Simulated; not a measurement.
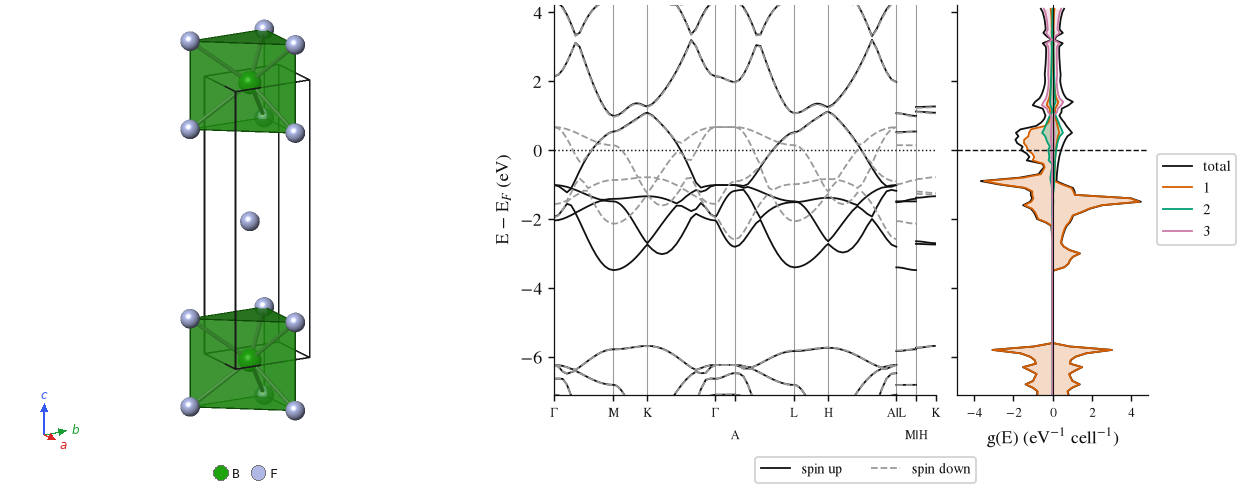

Band structure and density of states, beside the structure. Energies are counted from the Fermi level. The partial curves are projected on Löwdin-orthogonalised atomic shells. Spin-down states are drawn negative.

Calculation on BF3, space group P-6m2 (No. 187), 4 atoms in the cell.

Level of theory: DFT PBE, scalar-relativistic, plane waves, PAW, spin-polarised, 24×24×8 k mesh, Gaussian smearing of 0.1 eV.

The numbered curves are projections. Which is which? The candidates: B 2p, B 2s, F 2p.

Answer. 1 is F 2p; 2 is B 2s; 3 is B 2p.

Does this material conduct, going by its bands?

Answer. A metal: 1 spin-up and 1 spin-down bands cross the Fermi level along this path.

The structure is an invented one, so it need not be a known or stable phase.

Run time: the run behind this (4 atoms in its input, 2 SCF iterations) took 4.1 min (wall time) on one thread of Intel Xeon at 2.5 GHz (Skylake/Cascade Lake), with a peak memory of 0.73 GiB. The host was shared with other jobs. The program was a development build.
